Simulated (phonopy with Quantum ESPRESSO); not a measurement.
# Atomic motion in the optical modes of AlP

AlP (space group P6₃mc, No. 186), a = 3.834 Å and c = 6.298 Å. The arrows show how the atoms move in one of the vibrations at the zone centre; half a period later all arrows turn round. Modes computed with LDA in Quantum ESPRESSO and phonopy from the forces in 1 × 1 × 1 supercells with displaced atoms (9 × 9 × 4 k-points for the unit cell).

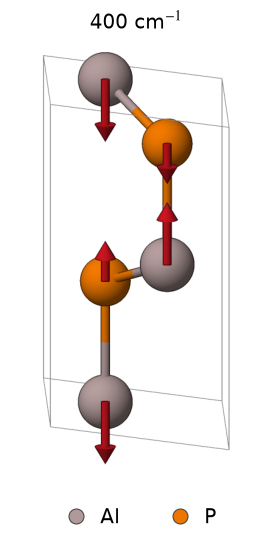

The mode at 400 cm⁻¹: Al has 68 % of the kinetic energy.

This is not the usual form of AlP, which has the space group F4̄3m.

The run (Quantum ESPRESSO, forces on displaced supercells, LDA, AlP, 4 atoms, k-mesh 9×9×4, supercell 1×1×1) took 3 min on 2 threads of Arm Neoverse V1, shared host.

[This study's Quantum ESPRESSO runs used version 7.5.]
